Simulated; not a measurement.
# How Ge expands on heating

Germanium (Ge, space group Fd3̄m, No. 227), a = 5.676 Å. Computed with PBEsol phonons from the program in the quasi-harmonic approximation.

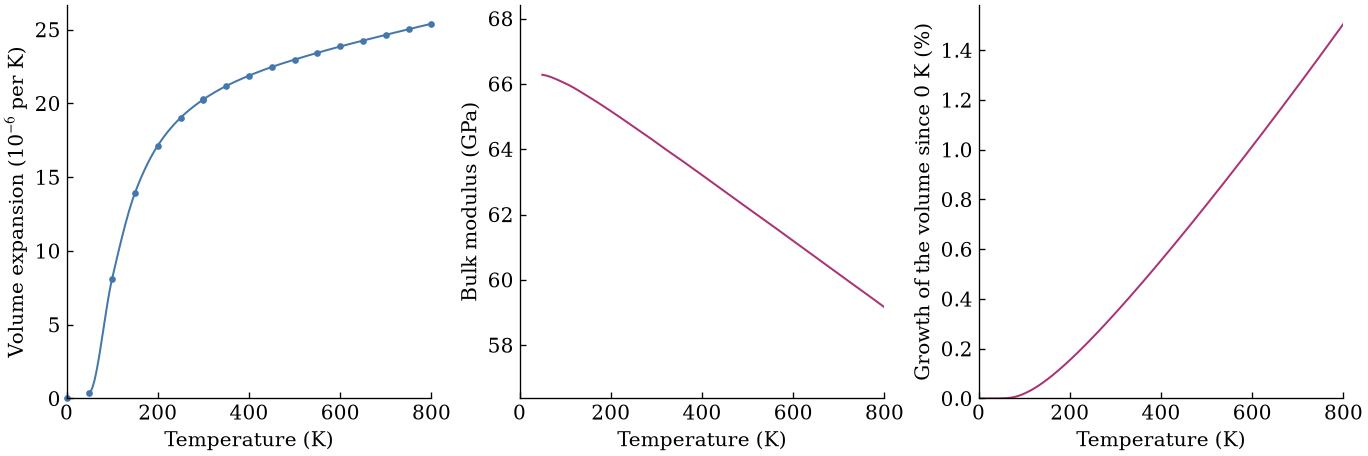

At 300 K the volume grows by 20.3 × 10⁻⁶ per kelvin, which is 6.8 × 10⁻⁶ for a length. The bulk modulus falls from 66 GPa near 0 K to 59 GPa at 800 K. From 0 to 800 K the volume grows by 1.51 % in all. These are quasi-harmonic values: phonons at several volumes, no other anharmonic effects.

The run (DFPT phonons and thermal expansion, PBEsol, Ge, 2 atoms, k-mesh 16×16×16, cutoff 487.2 eV, q-mesh 4×4×4) took 25 min on 8 threads of Arm Neoverse V1, shared host.
